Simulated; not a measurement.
# S_O (+1) in a 72-atom cell of ZnO (P6_3mc), part 2 of 2

Wanted: the geometry of S_O at charge +1 in ZnO (P6_3mc), and the states that it brings. We take a cell of 72 host atoms with 1 O taken out and 1 S put in.

Plane-wave PAW DFT, r2SCAN; relaxation and single points of a defect supercell at fixed charge in a uniform background.

So far: Starting point; Relaxation, r2SCAN.

**2. Relaxation, r2SCAN (continued)**

Level of this step: plane-wave PAW DFT, r2SCAN; relaxation of all atoms of a defect supercell at fixed charge in a uniform background; PAW set soft_1.

Step by step:

```tsv
step	energy less that of the first step (eV)	largest force component (eV/Å)
1	0.0000	5.2704
2	-2.6898	1.6605
3	-3.3626	0.5494
4	-3.4750	0.0820
5	-3.4782	0.0429
6	-3.4798	0.0090
```

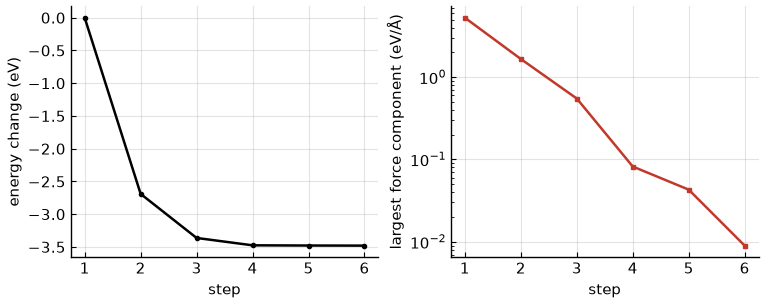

Energy and largest force along the relaxation.

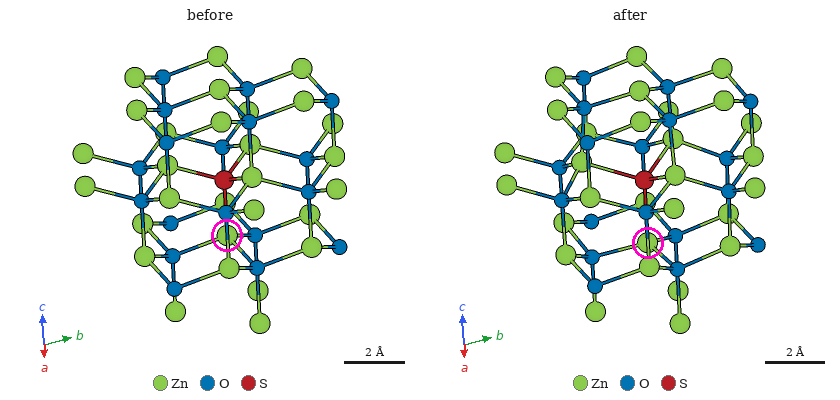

Before and after: the atoms that start within 5 Å of the centre. Zn33, which moves most, is ringed if it is among them.

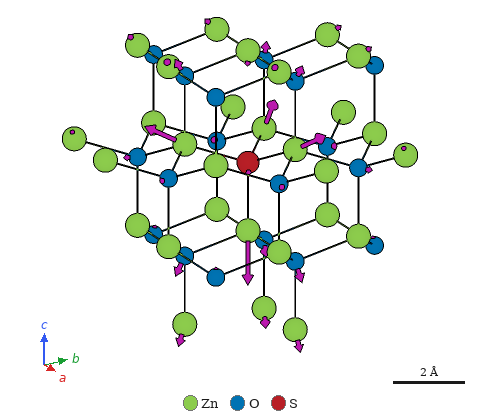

Displacements in the relaxation from the typed sites near the centre, exaggerated, the mean shift taken out; the longest in the cell stands for 0.31 Å.

The atoms that moved most (Å, from the sites as typed, ahead of the random displacement, the mean shift of all atoms taken out):

```tsv
atom	dx	dy	dz	length
Zn33	0.005	-0.003	-0.310	0.310
Zn38	-0.207	0.119	0.112	0.264
Zn30	-0.009	-0.222	0.109	0.248
Zn62	0.186	0.118	0.106	0.245
O60	0.041	0.021	-0.095	0.106
O28	0.002	-0.046	-0.094	0.105
O36	-0.035	0.021	-0.089	0.098
Zn58	0.020	0.016	-0.090	0.093
```

The largest force component ends at 0.0090 eV/Å, within the tolerance of 0.02 eV/Å. The energy fell by 3.48 eV, counted from the randomly displaced start.

Neighbours of S35 at the end:

```tsv
atom	distance (Å)
Zn62	2.230
Zn30	2.231
Zn38	2.234
Zn33	2.255
Zn37	3.228
O36	3.269
O11	3.271
O43	3.272
O59	3.280
O27	3.280
O3	3.284
O28	3.285
O67	3.286
O60	3.287
O40	3.314
O64	3.325
```

**3. Single point**

Defect states can disperse in a cell of this size, so the energy is taken again at a 2×2×2 shifted mesh, on the relaxed structure. This run also reports how far each state near the gap is spread, and the spin density at the nuclei.

The sampling is now a 2×2×2 shifted mesh.

The input, qp1_M1.point/input.yaml:

```yaml
crystal:
  checkpoint: "../qp1_M1.relax.run"
  host: checkpoint
total_charge: 1
basis:
  ecutwfc: 500
  xc_grid: 2
hamiltonian:
  xc: r2scan
  pseudopotentials: { kind: paw, paw: { folder: soft_1 } }
kpoints:
  mp_grid: { grid: [2, 2, 2], shift: [0.5, 0.5, 0.5] }
magnetization:
  spin_polarized: true
  initial_magnetization: 1
  spin_locking: { lock_magnetization: hard }
scf:
  occupations: { method: fermi_dirac, width: 0.01 }
  max_iter: 80
output:
  forces: true
  eigenvalues: true
  charged_corrections:
    epsilon: [5.3, 5.3, 5.34]
    static_epsilon: [10.07, 10.07, 10.93]
    defect_position: [0.555556, 0.444444, 0.439946]
  eigenstates: { localisation: true }
  populations: true
  efg: {}
checkpoint:
  read: "../qp1_M1.relax.run"
  write: "../qp1_M1.point.run"
  compress: false
  write_wavefunctions: false
  write_every: 100000
```

Run with:

```console
$ dft run input.yaml --threads 4 --pin off --max-ram 15073MiB --backend cpu --events-out ev --progress --plain --runs-dir out
```

Numbers of over 12 decimals in the logs are rounded to 6 here.

What it wrote:

```text
[...]
crystal.checkpoint: the structure is that of <dir>, a `relax` run, at its step 6: its result, under r2scan at a charge of 1 e; 72 atoms read, 0 with a starting moment; crystal.structure_sha256 for this input is
[...]
Crystal: 72 atoms, lattice volume = 850.248 Å³
Basis set: ecut = 500 eV, 21561 PW (Γ), exchange–correlation on 144×144×160 points (8 copies of the dense FFT grid, shifted against one another)
Bands: 396, of which v1, the nominal top of the filled ones, is band 324 counted from 1 (323 counted from 0)
Symmetry: 1 space group operations
[...]
k-points: 4 of 8 (time reversal used)
[...]
Stability of the state it starts from, as read at its close in the collinear treatment: not read, because the mixer in use, unlike msr1, does not test its closes by its own steps (another_mixer); its run was given moments
Starting moments: Σ|m| = 1 μB on 72 of 72 sites; this step starts from the density that it was given
[...]
SCF iter   1: F=—  HF=-140562.243900 eV  |F-HF|=—  |Δ(HF+E_count)|=         —  Δρ=2.45e-3 (↑6.34e-4 ↓2.45e-3)  dr2=5.74e-2  dr2_τ=6.46e-4  dr2_m=1.39e-2  M=1.000 μB ∫|m|=1.203 μB  β_m=1.20  ethr=8.64e-6  ⟨swp⟩=6.2  Hψ=21315  notcnv=0
[...]
spin=Collinear: Kerker preconditioning applied to the charge; magnetization (m = ρ↑ − ρ↓) channel mixes plain (no charge-response kernel on spin).
SCF iter   2: F=—  HF=-140562.248933 eV  |F-HF|=—  |Δ(HF+E_count)|=   5.03e-3  Δρ=9.94e-4 (↑8.10e-4 ↓9.94e-4)  dr2=4.09e-2  dr2_τ=7.78e-5  dr2_m=2.62e-4  M=1.000 μB ∫|m|=1.204 μB  β_m=1.20  ethr=8.64e-6  ⟨swp⟩=3.2  Hψ=7319  notcnv=0  κ⁻¹=1.0e0(r=1)
[...]
SCF iter  13: F=-140562.247861 eV  HF=-140562.247861 eV  |F-HF|=7.16e-9  |Δ(HF+E_count)|=   9.87e-9  Δρ=8.64e-7 (↑7.34e-7 ↓8.64e-7)  dr2=1.33e-8  dr2_τ=1.15e-10  dr2_m=3.96e-10  M=1.000 μB ∫|m|=1.204 μB  ethr=1.22e-11  ⟨swp⟩=3.0  Hψ=8098  notcnv=0
SCF 1 converged in 13 iterations: F = -140562.247861 eV  dr2 = 1.33e-8
[...]
this state was not tested for a lower state beside it, because the mixer in use, unlike msr1, does not test its closes by its own steps (another_mixer; see scf.mixing.algorithm and scf.lower_state_search)
SCF converged after 13 iterations
Magnetization: 1.0000 μB (324.0000 up, 323.0000 down)
Absolute magnetization: 1.2101 μB (∫|ρ↑−ρ↓|, with the PAW one-centre terms)
[...]
Per-site moments (μB) at R_I (Å): [(0.00646813, 0.811417), (0.00469696, 0.810224), (0.039109, 0.801675), [... 69 left out ...]
Free energy (F): -140562.247861 eV
[...]
Internal energy: -140562.241553 eV  (E = F + TS)
E sigma→0 (E₀):  -140562.244707 eV
Entropy (-TS):   -0.006309 eV (-0.088 meV/atom)
Fermi energy:    6.964666 (↑ 8.069087, ↓ 6.950419) eV
[...]
--- Forces (eV/Å), atoms counted from 1 ---
  atom   1  Zn     0.00197743     0.00321657    -0.03156081
  atom   2  Zn    -0.01131551     0.02221195     0.00665341
  atom   3  O      0.01941532     0.00349054    -0.00846744
  [... 7 atoms left out ...]
  atom  11  O     -0.05037991    -0.05760838    -0.01496338
  [... 15 atoms left out ...]
  atom  27  O     -0.01813647    -0.03303831    -0.00342516
  [... 2 atoms left out ...]
  atom  30  Zn     0.07768789     0.01036549    -0.00549932
  [... 2 atoms left out ...]
  atom  33  Zn    -0.02468916     0.01544241     0.01786320
  [... 1 atom left out ...]
  atom  35  S      0.00894099    -0.00806693    -0.00583801
  [... 1 atom left out ...]
  atom  37  Zn    -0.04415349     0.03006237    -0.00742896
  atom  38  Zn     0.02939297    -0.01408417    -0.03715898
  [... 20 atoms left out ...]
  atom  59  O      0.01891493     0.02735989     0.00381034
  [... 2 atoms left out ...]
  atom  62  Zn     0.03657577    -0.07267248    -0.00200175
  [... 10 atoms left out ...]
  max |Σ_I F_I| component: 9.86e-3 eV/Å
--- PAW observables at the nuclei: V_zz in 10²¹ V/m², potentials from the cell's mean, atoms counted from 1 ---
  [... 4 lines on atoms farther from the defect left out ...]
  atom   3  O  V_zz =    +1.115834   η = 0.2513   by run symmetry: allowed
            electrostatic potential = -623.893704 V   contact ρ = 2155.438307 e/Å³   contact ρ_s (e/Å³): all electrons +0.046761, valence +0.123028
  [... 14 lines on atoms farther from the defect left out ...]
  atom  11  O  V_zz =    +1.489686   η = 0.6587   by run symmetry: allowed
[...]
atom  27  O  V_zz =    +1.413021   η = 0.6497   by run symmetry: allowed
[...]
atom  30  Zn V_zz =    +3.394101   η = 0.0328   by run symmetry: allowed
[...]
atom  33  Zn V_zz =    +3.649946   η = 0.0023   by run symmetry: allowed
[...]
atom  35  S  V_zz =    +1.074492   η = 0.4371   by run symmetry: allowed
[...]
atom  37  Zn V_zz =    +1.197396   η = 0.1540   by run symmetry: allowed
[...]
atom  38  Zn V_zz =    +3.618694   η = 0.0136   by run symmetry: allowed
[...]
atom  59  O  V_zz =    +1.402810   η = 0.6532   by run symmetry: allowed
[...]
atom  62  Zn V_zz =    +3.357682   η = 0.0271   by run symmetry: allowed
[...]
F Makov-Payne    = n/a  (the rows are of the electrons' constant alone; dft place-levels tells what screens the charge)
[...]
--- Band table (eV; the first three rows and the last of 8) ---
[...]
[... further k-points left out ...]
--- Löwdin populations: 72 sites ---
  site symbol       q [e]    m [muB]
     0     Zn     10.5071     0.0031
     1     Zn     10.5101     0.0023
     2      O      7.2925     0.0446
  [... 7 atoms left out ...]
    10      O      7.2961     0.0362
  [... 15 atoms left out ...]
    26      O      7.2961     0.0361
  [... 2 atoms left out ...]
    29     Zn     10.5379     0.0074
  [... 2 atoms left out ...]
    32     Zn     10.5369     0.0051
  [... 1 atom left out ...]
    34      S      7.0793     0.1224
  [... 1 atom left out ...]
    36     Zn     10.5112     0.0023
    37     Zn     10.5366     0.0072
  [... 20 atoms left out ...]
    58      O      7.2961     0.0361
  [... 2 atoms left out ...]
    61     Zn     10.5378     0.0074
  [... 10 atoms left out ...]
  spilling = 0.009126 (of n_electrons = 647.000000)
```

The job ended after 8.8 min (4 threads of Arm Neoverse V2, shared host; peak memory 8.3 GiB).

The column dr2 measures how far the density is from self-consistency, as an energy; F and HF (Harris–Foulkes) agree once it is small.

Under r2SCAN at a 2×2×2 shifted mesh the largest force component on this structure is 0.10 eV/Å.

From eigenstates.tsv, first k-point; energies on the run's zero. The participation number counts the atoms that a state is spread over, of 72; bands count from 0.

```tsv
spin	band	energy (eV)	occupation	participation	largest share on	share
down	318	6.623	1.00	50.2	O44	0.04
down	319	6.684	1.00	56.3	S35	0.04
down	320	6.716	1.00	31.4	S35	0.12
down	321	6.740	1.00	45.8	S35	0.07
down	322	6.853	1.00	36.6	S35	0.10
down	323	6.943	0.67	30.9	S35	0.12
down	324	9.769	0.00	70.9	O24	0.02
down	325	10.608	0.00	59.6	O48	0.03
down	326	10.684	0.00	58.1	O39	0.03
down	327	10.935	0.00	68.2	O20	0.02
down	328	11.514	0.00	58.1	O52	0.03
up	318	6.592	1.00	46.1	O44	0.04
up	319	6.644	1.00	58.4	O51	0.03
up	320	6.660	1.00	33.2	S35	0.11
up	321	6.690	1.00	43.1	S35	0.08
up	322	6.810	1.00	41.4	S35	0.09
up	323	6.881	1.00	42.7	S35	0.09
up	324	9.749	0.00	70.9	O24	0.02
up	325	10.590	0.00	59.6	O48	0.03
up	326	10.665	0.00	58.2	O39	0.03
up	327	10.917	0.00	68.2	O20	0.02
up	328	11.497	0.00	58.0	O52	0.03
```

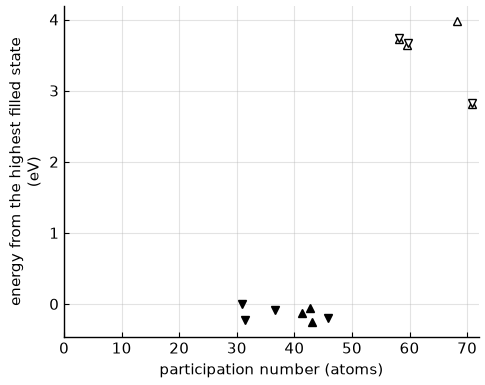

States next to the filling edge at the first k-point: energy against spread. Filled marks are occupied, open marks empty; triangles up and down are the spins.

Löwdin populations of the atoms near the centre, and their excess over far atoms of the same element, which can also hold differences between inequivalent host sites (the log counts sites from 0):

```tsv
atom	distance from the centre (Å)	electrons	excess
S35	0.04	7.079	-
Zn30	2.21	10.538	0.028
Zn62	2.21	10.538	0.028
Zn38	2.24	10.537	0.027
Zn33	2.29	10.537	0.027
Zn37	3.19	10.511	0.002
O27	3.27	7.296	-0.009
O59	3.27	7.296	-0.009
```

The largest moments in the atoms' spheres: S35 0.07, O3 0.04, O67 0.04, O59 0.03, O11 0.03, O27 0.03 μB.

Isotropic hyperfine couplings from the contact spin densities (Fermi contact term with core polarisation, no dipolar part), the largest:

```tsv
atom	isotope	distance from the centre (Å)	contact spin density (e/Å³)	A (MHz)
Zn62	67Zn	2.21	-0.270	-11.2
Zn30	67Zn	2.21	-0.269	-11.2
Zn38	67Zn	2.24	-0.255	-10.6
Zn22	67Zn	4.98	-0.224	-9.3
Zn33	67Zn	2.29	-0.222	-9.2
S35	33S	0.04	0.165	8.4
Zn14	67Zn	4.97	-0.180	-7.5
Zn46	67Zn	4.97	-0.179	-7.4
Zn6	67Zn	3.79	-0.143	-5.9
Zn70	67Zn	3.79	-0.143	-5.9
```

From the caveats of place-levels on the r2SCAN run of this state at a 2×2×2 shifted mesh, each cut to its opening words:

- charge +1 (1 μB): it parts from the run at its places by a charge that spreads by about 2.6 Å along one vector (1.5 Å or more is wide), by its potential at epsilon [5.3, 5.3, [...]
- charge +1 (1 μB): a band-filling correction moves a carrier to the host's band edge, which changes its energy by -0.149 eV
- charge +1 (1 μB): its displacements don't fall off away from the defect: farther atoms stand 0.024 Å off the host's places
- charge +1 (1 μB): its moments are held at its close (magnetization.spin_locking), by a field of 0.014 eV a Bohr magneton, and its energy and levels are of the state that this [...]
- charge +1 (1 μB): flagged: stability check not made

**4. Outcome**

```
charge                                                                 : +1
total moment                                                           : 1.00 μB, locked in the input
energy gained in the first finished relaxation of this state as set up : 3.48 eV, from the randomly displaced start
largest displacement from the ideal sites                              : 0.31 Å
neighbours of S35                                                      : Zn 2.23, Zn 2.23, Zn 2.23, Zn 2.26, Zn 3.23, O 3.27, O 3.27, O 3.27, O 3.28, O 3.28, O 3.28, O 3.29, O 3.29, O 3.29 Å
move of S35 off its site                                               : 0.03 Å
states at the filling edge                                             : filled in part
largest moment in an atom's sphere                                     : 0.07 μB on S35
```

What this shows: At charge +1 the cell relaxes by 3.48 eV from its start (a figure that depends in part on that start) in its first finished relaxation; after the last one (r2SCAN) atoms stand up to 0.31 Å from the ideal sites. place-levels (r2SCAN) holds charge +1 at 1 μB, and puts (+1/0) at 0.00 eV (with band filling) above the valence top, with a gap of 1.23 eV. The energy fell by 3.480 eV from the randomly displaced start; against the sites as typed, Zn33 ends farthest off, by 0.31 Å, once the mean shift is taken out. Against a neutral run at the same places, place-levels reads the difference in charge as wide (2.62 Å where it is widest against the cell, wide from 1.46 Å); the carrier so read can be that of either run. Under r2SCAN at a 2×2×2 shifted mesh, some levels at the filling edge are filled in part, under a smearing of 0.01 eV. Under r2SCAN at a 2×2×2 shifted mesh, the place-levels run that reads this state adds a band-filling term of -0.15 eV, which it does where it finds carriers beyond a band edge of the host. Under r2SCAN the spin or a carrier reads as spread out; as far as it is, those hyperfine couplings shrink as the cell grows and aren't those of a centre alone. What this leaves open: r2SCAN makes the gap too small and tends to spread out bound carriers.

[Logs are printed without paths, hosts, clocks, repeated set-up lines and the standing remarks that a program may print on its own settings, such as how far it seeks lower states.]

[Hosts, paths, dates, database ids (printed as entryN), source tags and the programs' standing remarks are cut or masked in the printed files.]

[A defect's name tells the site on which it was built; relaxed atoms can leave that site.]

[For some hosts the program warned that the k-mesh of the response run may be too coarse for force constants and the static dielectric constant; such warnings are not shown here.]
